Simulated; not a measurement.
TmH: geometry relaxation (part 1 of 2)

The run: geometry relaxation of TmH (Pm-3m, 2 atoms in the cell). Method and program: DFT PBE, scalar-relativistic, plane waves, PAW; 4f electrons in the core of a trivalent norm-conserving potential, no spin polarisation.

The structure was made by a generator, so it may or may not be a known phase. Figures and captions count atoms from 1; the log counts them from 0 in places.

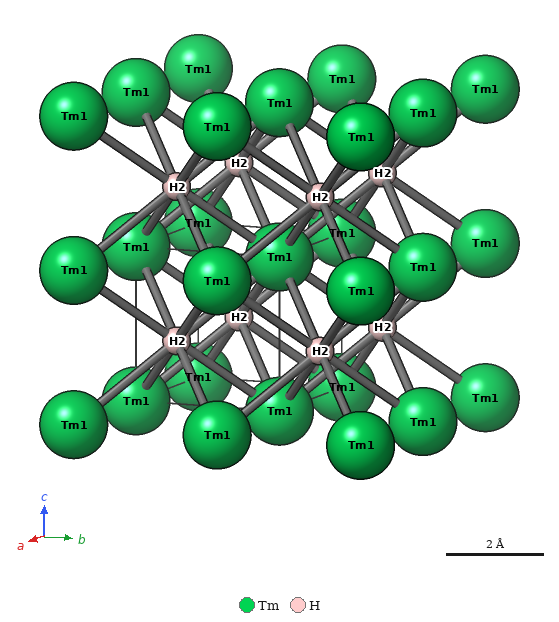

Figure 1. The starting structure (ball-and-stick view of the cell of the calculation, repeated 2 × 2 × 2, seen slightly off an axis; atoms are numbered from 1 in the order of the input). An atom can appear more than once, as a periodic image.

## The input
```yaml
crystal:
  lattice:
    - [3.22816513, 0.0, 0.0]
    - [0.0, 3.22816513, 0.0]
    - [0.0, 0.0, 3.22816513]
  atoms:
    - { symbol: Tm, position: [0.0, 0.0, 0.0] }
    - { symbol: H, position: [0.5, 0.5, 0.5] }
basis:
  ecutwfc: 690
kpoints:
  mp_grid: { grid: [18, 18, 18] }
hamiltonian:
  xc: pbe
  pseudopotentials:
    kind: paw
    paw: { Tm: "pseudopotentials/pbe/nc/lanthanide_3plus/Tm.nc.paw" }
scf:
  occupations: { method: gaussian, width: 0.1 }
output:
  forces: true
  stress: true
  eigenvalues: true
relax:
  adjacent_minimum: "off"
  f_tol: 0.01
  max_steps: 80
  cell: { stress_tol: 0.05 }
```

Machine: 1 thread of AMD EPYC (Zen 3), 189 GiB of memory available, shared host.

Launched with:
```bash
dft run input.yaml --threads 1 --pin off --max-ram 2560MiB --backend cpu --events-out ev --progress --plain --runs-dir out
```

## What the program printed
```
Tm: read from a norm-conserving record beside PAW files; such a site has no one-centre terms, and under a hybrid no exact exchange with its core (scaled_semilocal), whatever hamiltonian.pseudopotentials.frozen_core_exchange says
Engine: dft, x86_64-unknown-linux-gnu
Pseudopotentials: kind: paw
Pseudopotential: Tm, nc, valence charge 11, recommended cutoff 680.284656 eV (normal), [file]
Pseudopotential: H, paw, valence charge 1, recommended cutoff 420 eV (normal), H.paw
Functional definition: PBE
  parameter kappa = 0.804
  parameter beta = 0.06672455060314922
  exchange = pbe_x(kappa = kappa, mu = beta*pi^2/3)
  correlation = pbe_c(beta = beta)
Crystal: 2 atoms, lattice volume = 33.641 Å³
Basis set: ecut = 690 eV, 1357 PW (Γ), exchange–correlation on 60×60×60 points (8 copies of the dense FFT grid, shifted against one another)
Bands: 10, of which v1, the nominal top of the filled ones, is band 6 counted from 1 (5 counted from 0)
Symmetry: 48 space group operations
Space group: Pm-3m (ITA 221), of the structure as read, at distance tolerance 3.2e-5 Å
k-points: 220 of 5832
Non-local potential: Tm, projectors of the file, l = 0: 2, l = 1: 2, l = 2: 2, l = 3: 1
Non-local potential: H, projectors of the file, l = 0: 2, l = 1: 1
PAW form: soft (Blöchl's): semilocal exchange-correlation on the pseudo side does not see the compensation charge
PAW one-centre angular grid: H, 110 points (default); XC on 64 Gauss nodes
Initial density: superposition of atomic densities (chi_scale 0.1, normalization cell, long waves kept (reshape's long-wave potential 0.00 eV rms))
Initial wavefunctions: pseudopotential atomic-orbital guess
Functional: x = pbe(κ = 0.804, μ = 0.2195149727645171), c = pbe(β = 0.06672455060314922)
SCF iter   1: F=—  HF=-1263.195262 eV  |F-HF|=—  |Δ(HF+E_count)|=         —  Δρ=2.24e-2  dr2=2.51e-1  ethr=3.10e-3  ⟨swp⟩=5.0  Hψ=12266  notcnv=0
preconditioner: auto → none  [metal: Δε(μ)=0.016 eV  Ē_g=5.868 eV  σ=0.100 eV  W_gap=0.09  n_scr=6 (ndim 8)  ℏωp=12.8 eV  f_vac=0.000  D(μ)=1.94/eV (n_scr^D=18)  sad-step TF]
SCF iter   2: F=—  HF=-1263.135308 eV  |F-HF|=—  |Δ(HF+E_count)|=   6.00e-2  Δρ=1.19e-2  dr2=7.33e-2  ethr=2.09e-3  ⟨swp⟩=1.2  Hψ=4010  notcnv=0
SCF iter   3: F=—  HF=-1263.116473 eV  |F-HF|=—  |Δ(HF+E_count)|=   1.88e-2  Δρ=1.85e-3  dr2=4.49e-4  ethr=6.11e-4  ⟨swp⟩=2.4  Hψ=3760  notcnv=0  defer=4
SCF iter   4: F=—  HF=-1263.116904 eV  |F-HF|=—  |Δ(HF+E_count)|=   4.31e-4  Δρ=1.45e-4  dr2=9.35e-6  ethr=3.74e-6  ⟨swp⟩=2.3  Hψ=3998  notcnv=0  defer=4
SCF iter   5: F=—  HF=-1263.116904 eV  |F-HF|=—  |Δ(HF+E_count)|=   4.66e-7  Δρ=9.51e-6  dr2=1.24e-8  ethr=8.33e-10  ⟨swp⟩=4.6  Hψ=12324  notcnv=0
SCF iter   6: F=-1263.116904 eV  HF=-1263.116904 eV  |F-HF|=1.32e-10  |Δ(HF+E_count)|=   1.08e-8  Δρ=9.49e-7  dr2=2.13e-10  ethr=1.03e-10  ⟨swp⟩=2.0  Hψ=6738  notcnv=0
SCF 1 converged in 6 iterations: F = -1263.116904 eV  dr2 = 2.13e-10
  greatest PAW one-centre occupation: 0.262 electrons in one spin orbital (limit 2), on the H atom at site 1 (counted from 0), in its partial waves of l = 0
relax step   1: F+E_penalty+E_count = -1263.11690352 eV  Δ(F+E_penalty+E_count) = +0.000e0 eV  max|allowed force component| = 1.192e-31 eV/Å  Δτ_max = 0.0000 Å  P = -4.330 GPa  Ω = 33.641 Å³  (6 SCF iters, dr2 threshold 1.00e-7 eV, accepted)
Crystal: 2 atoms, lattice volume = 29.334 Å³
Basis set: ecut = 690 eV, 1213 PW (Γ), exchange–correlation on 60×60×60 points (8 copies of the dense FFT grid, shifted against one another)
Initial density: handed on by an earlier stage of this run
Initial wavefunctions: those handed on with the density
iter 1 solved again at ethr=1.75e-5 eV; its pass at ethr=3.10e-3 eV (dr2=2.09e-3 eV) is discarded
SCF iter   1: F=—  HF=-1263.162703 eV  |F-HF|=—  |Δ(HF+E_count)|=         —  Δρ=4.05e-3  dr2=2.37e-3  ethr=1.75e-5  ⟨swp⟩=2.4  Hψ=17714  notcnv=0
preconditioner: auto → none  [metal: Δε(μ)=0.007 eV  Ē_g=6.225 eV  σ=0.100 eV  W_gap=0.04  n_scr=6 (ndim 8)  ℏωp=13.7 eV  f_vac=0.000  D(μ)=1.80/eV (n_scr^D=18)]
SCF iter   2: F=—  HF=-1263.162605 eV  |F-HF|=—  |Δ(HF+E_count)|=   9.84e-5  Δρ=1.89e-3  dr2=5.38e-4  ethr=1.75e-5  ⟨swp⟩=1.0  Hψ=2200  notcnv=0
SCF iter   3: F=—  HF=-1263.162625 eV  |F-HF|=—  |Δ(HF+E_count)|=   2.04e-5  Δρ=1.58e-4  dr2=8.20e-6  ethr=4.48e-6  ⟨swp⟩=1.0  Hψ=2200  notcnv=0
SCF iter   4: F=—  HF=-1263.162623 eV  |F-HF|=—  |Δ(HF+E_count)|=   2.19e-6  Δρ=3.04e-5  dr2=1.30e-7  ethr=1.67e-9  ⟨swp⟩=4.1  Hψ=12428  notcnv=0
SCF iter   5: F=-1263.162623 eV  HF=-1263.162623 eV  |F-HF|=4.36e-9  |Δ(HF+E_count)|=   3.28e-8  Δρ=5.97e-6  dr2=3.30e-9  ethr=1.08e-9  ⟨swp⟩=2.1  Hψ=7940  notcnv=0
SCF 2 converged in 5 iterations: F = -1263.162623 eV  dr2 = 3.30e-9
  greatest PAW one-centre occupation: 0.273 electrons in one spin orbital (limit 2), on the H atom at site 1 (counted from 0), in its partial waves of l = 0
relax step   2: F+E_penalty+E_count = -1263.16262286 eV  Δ(F+E_penalty+E_count) = -4.572e-2 eV  max|allowed force component| = 4.109e-32 eV/Å  Δτ_max = 0.0000 Å  P = +2.183 GPa  Ω = 29.334 Å³  energy of the carried Pulay correction = +8.440e-3 eV  (5 SCF iters, dr2 threshold 2.00e-7 eV, accepted)
Crystal: 2 atoms, lattice volume = 30.649 Å³
Basis set: ecut = 690 eV, 1237 PW (Γ), exchange–correlation on 60×60×60 points (8 copies of the dense FFT grid, shifted against one another)
iter 1 solved again at ethr=2.29e-6 eV; its pass at ethr=3.10e-3 eV (dr2=2.75e-4 eV) is discarded
SCF iter   1: F=—  HF=-1263.167783 eV  |F-HF|=—  |Δ(HF+E_count)|=         —  Δρ=1.45e-3  dr2=3.33e-4  ethr=2.29e-6  ⟨swp⟩=2.0  Hψ=16770  notcnv=0
preconditioner: auto → none  [metal: Δε(μ)=0.020 eV  Ē_g=6.026 eV  σ=0.100 eV  W_gap=0.11  n_scr=6 (ndim 8)  ℏωp=13.4 eV  f_vac=0.000  D(μ)=1.73/eV (n_scr^D=18)]
SCF iter   2: F=—  HF=-1263.167764 eV  |F-HF|=—  |Δ(HF+E_count)|=   1.97e-5  Δρ=6.54e-4  dr2=7.18e-5  ethr=2.29e-6  ⟨swp⟩=1.0  Hψ=2200  notcnv=0
SCF iter   3: F=—  HF=-1263.167769 eV  |F-HF|=—  |Δ(HF+E_count)|=   5.53e-6  Δρ=9.47e-5  dr2=2.72e-6  ethr=5.98e-7  ⟨swp⟩=1.0  Hψ=2200  notcnv=0
SCF iter   4: F=-1263.167769 eV  HF=-1263.167769 eV  |F-HF|=1.17e-9  |Δ(HF+E_count)|=   7.38e-7  Δρ=1.33e-5  dr2=2.51e-8  ethr=1.67e-9  ⟨swp⟩=3.0  Hψ=8581  notcnv=0
SCF 3 converged in 4 iterations: F = -1263.167769 eV  dr2 = 2.51e-8
  greatest PAW one-centre occupation: 0.269 electrons in one spin orbital (limit 2), on the H atom at site 1 (counted from 0), in its partial waves of l = 0
relax step   3: F+E_penalty+E_count = -1263.16776852 eV  Δ(F+E_penalty+E_count) = -5.146e-3 eV  max|allowed force component| = 6.266e-32 eV/Å  Δτ_max = 0.0000 Å  P = -0.211 GPa  Ω = 30.649 Å³  energy of the carried Pulay correction = +5.743e-3 eV  (4 SCF iters, dr2 threshold 2.00e-7 eV, accepted)
Crystal: 2 atoms, lattice volume = 30.528 Å³
iter 1 solved again at ethr=1.44e-8 eV; its pass at ethr=3.10e-3 eV (dr2=1.73e-6 eV) is discarded
SCF iter   1: F=—  HF=-1263.168094 eV  |F-HF|=—  |Δ(HF+E_count)|=         —  Δρ=1.27e-4  dr2=2.46e-6  ethr=1.44e-8  ⟨swp⟩=3.0  Hψ=15839  notcnv=0
preconditioner: auto → none  [metal: Δε(μ)=0.008 eV  Ē_g=6.047 eV  σ=0.100 eV  W_gap=0.05  n_scr=6 (ndim 8)  ℏωp=13.4 eV  f_vac=0.000  D(μ)=1.73/eV (n_scr^D=18)]
SCF iter   2: F=—  HF=-1263.168093 eV  |F-HF|=—  |Δ(HF+E_count)|=   2.90e-7  Δρ=5.55e-5  dr2=5.02e-7  ethr=1.44e-8  ⟨swp⟩=1.9  Hψ=3325  notcnv=0
SCF iter   3: F=-1263.168093 eV  HF=-1263.168093 eV  |F-HF|=1.46e-8  |Δ(HF+E_count)|=   8.52e-9  Δρ=9.11e-6  dr2=2.34e-8  ethr=9.28e-10  ⟨swp⟩=4.1  Hψ=7543  notcnv=0
SCF 4 converged in 3 iterations: F = -1263.168093 eV  dr2 = 2.34e-8
relax step   4: F+E_penalty+E_count = -1263.16809324 eV  Δ(F+E_penalty+E_count) = -3.247e-4 eV  max|allowed force component| = 1.150e-31 eV/Å  Δτ_max = 0.0000 Å  P = -0.006 GPa  Ω = 30.528 Å³  energy of the carried Pulay correction = +5.986e-3 eV  (3 SCF iters, dr2 threshold 1.11e-7 eV, accepted)
Basis set: ecut = 690 eV, 1237 PW (Γ), exchange–correlation on 54×54×54 points (8 copies of the dense FFT grid, shifted against one another)
Initial wavefunctions: pseudopotential atomic-orbital guess (no wavefunctions were taken with the density)
iter 1 solved again at ethr=6.30e-8 eV; its pass at ethr=3.10e-3 eV (dr2=7.56e-6 eV) is discarded
SCF iter   1: F=—  HF=-1263.164358 eV  |F-HF|=—  |Δ(HF+E_count)|=         —  Δρ=3.51e-4  dr2=2.16e-6  ethr=6.30e-8  ⟨swp⟩=3.1  Hψ=19154  notcnv=0
SCF iter   2: F=—  HF=-1263.164367 eV  |F-HF|=—  |Δ(HF+E_count)|=   8.21e-6  Δρ=1.76e-4  dr2=5.37e-7  ethr=1.80e-8  ⟨swp⟩=1.9  Hψ=3352  notcnv=0
SCF iter   3: F=—  HF=-1263.164369 eV  |F-HF|=—  |Δ(HF+E_count)|=   2.83e-6  Δρ=3.71e-6  dr2=4.36e-9  ethr=4.48e-9  ⟨swp⟩=2.1  Hψ=3409  notcnv=0
SCF iter   4: F=—  HF=-1263.164369 eV  |F-HF|=—  |Δ(HF+E_count)|=  8.77e-10  Δρ=1.20e-6  dr2=4.57e-11  ethr=3.63e-11  ⟨swp⟩=2.1  Hψ=3508  notcnv=0
SCF iter   5: F=-1263.164369 eV  HF=-1263.164369 eV  |F-HF|=1.14e-11  |Δ(HF+E_count)|=  3.03e-10  Δρ=2.22e-7  dr2=1.64e-12  ethr=1.00e-12  ⟨swp⟩=5.1  Hψ=8539  notcnv=0
SCF 5 converged in 5 iterations: F = -1263.164369 eV  dr2 = 1.64e-12
relax step   5: F+E_penalty+E_count = -1263.16436948 eV  Δ(F+E_penalty+E_count) = +3.724e-3 eV  max|allowed force component| = 7.396e-32 eV/Å  Δτ_max = 0.0000 Å  P = -0.219 GPa  Ω = 30.528 Å³  stress off target by 2.19e-1 GPa  SCF on the basis re-selected at this cell (its energy is not comparable with the rows above)  (5 SCF iters)
basis re-selected at this cell: Δ(F+E_penalty+E_count) = +3.724e-3 eV, ΔP = -0.213 GPa vs the last step (what re-selecting the basis moved, of the pressure what is left beyond the Pulay correction that the steps carried, after the strain that the cell walked since its last selection, with what the two solves' SCF thresholds leave and, on support functions, any second-order correction that the steps lacked; it is no measure of the basis error at this ecutwfc). The dense FFT grid was sized anew with the basis: this SCF ran on 27×27×27 points, the steps before it on 30×30×30, so part of this shift can come from that change (see relax.cell in the input reference). This SCF's stress stands 2.19e-1 GPa from its target on what of the cell is left free (relax.cell.stress_tol is 5.00e-2 GPa) and its largest allowed force component is 7.40e-32 eV/Å (relax.f_tol is 1.00e-2 eV/Å): not within both, so this SCF does not close the relaxation
Crystal: 2 atoms, lattice volume = 30.400 Å³
iter 1 solved again at ethr=1.85e-8 eV; its pass at ethr=3.10e-3 eV (dr2=2.22e-6 eV) is discarded
SCF iter   1: F=—  HF=-1263.164716 eV  |F-HF|=—  |Δ(HF+E_count)|=         —  Δρ=1.34e-4  dr2=2.77e-6  ethr=1.85e-8  ⟨swp⟩=3.0  Hψ=15835  notcnv=0
preconditioner: auto → none  [metal: Δε(μ)=0.010 eV  Ē_g=6.066 eV  σ=0.100 eV  W_gap=0.05  n_scr=6 (ndim 8)  ℏωp=13.5 eV  f_vac=0.000  D(μ)=1.73/eV (n_scr^D=18)]
SCF iter   2: F=—  HF=-1263.164716 eV  |F-HF|=—  |Δ(HF+E_count)|=   1.05e-7  Δρ=6.12e-5  dr2=6.11e-7  ethr=1.85e-8  ⟨swp⟩=1.0  Hψ=2200  notcnv=0
SCF iter   3: F=-1263.164716 eV  HF=-1263.164716 eV  |F-HF|=1.23e-8  |Δ(HF+E_count)|=   4.52e-8  Δρ=7.76e-6  dr2=1.90e-8  ethr=1.00e-9  ⟨swp⟩=3.0  Hψ=7931  notcnv=0
SCF 6 converged in 3 iterations: F = -1263.164716 eV  dr2 = 1.90e-8
  greatest PAW one-centre occupation: 0.270 electrons in one spin orbital (limit 2), on the H atom at site 1 (counted from 0), in its partial waves of l = 0
relax step   6: F+E_penalty+E_count = -1263.16471613 eV  Δ(F+E_penalty+E_count) = -3.467e-4 eV  max|allowed force component| = 8.834e-32 eV/Å  Δτ_max = 0.0000 Å  P = +0.004 GPa  Ω = 30.400 Å³  energy of the carried Pulay correction = +2.599e-4 eV  (3 SCF iters, dr2 threshold 1.20e-7 eV, accepted)
iter 1 solved again at ethr=4.86e-8 eV; its pass at ethr=3.10e-3 eV (dr2=5.83e-6 eV) is discarded
SCF iter   1: F=—  HF=-1263.164448 eV  |F-HF|=—  |Δ(HF+E_count)|=         —  Δρ=2.16e-5  dr2=2.62e-8  ethr=4.86e-8  ⟨swp⟩=3.2  Hψ=19270  notcnv=0
SCF iter   2: F=—  HF=-1263.164448 eV  |F-HF|=—  |Δ(HF+E_count)|=   2.15e-7  Δρ=1.02e-5  dr2=2.41e-9  ethr=2.18e-10  ⟨swp⟩=2.1  Hψ=3447  notcnv=0
SCF iter   3: F=—  HF=-1263.164448 eV  |F-HF|=—  |Δ(HF+E_count)|=   8.53e-9  Δρ=3.84e-6  dr2=3.57e-10  ethr=2.01e-11  ⟨swp⟩=2.1  Hψ=3478  notcnv=0
SCF iter   4: F=-1263.164448 eV  HF=-1263.164448 eV  |F-HF|=9.09e-13  |Δ(HF+E_count)|=   1.55e-9  Δρ=8.16e-8  dr2=3.76e-13  ethr=1.00e-12  ⟨swp⟩=4.0  Hψ=10194  notcnv=0
SCF 7 converged in 4 iterations: F = -1263.164448 eV  dr2 = 3.76e-13
relax step   7: F+E_penalty+E_count = -1263.16444840 eV  Δ(F+E_penalty+E_count) = +2.677e-4 eV  max|allowed force component| = 5.958e-32 eV/Å  Δτ_max = 0.0000 Å  P = -0.005 GPa  Ω = 30.400 Å³  stress off target by 4.67e-3 GPa  SCF on the basis re-selected at this cell (its energy is not comparable with the rows above)  (4 SCF iters)
```

Cost: the PBE cell relaxation behind this (2 atoms in its input) took 2 min of wall time on one thread of AMD EPYC (Zen 3). The machine was shared, and the program was a development build.
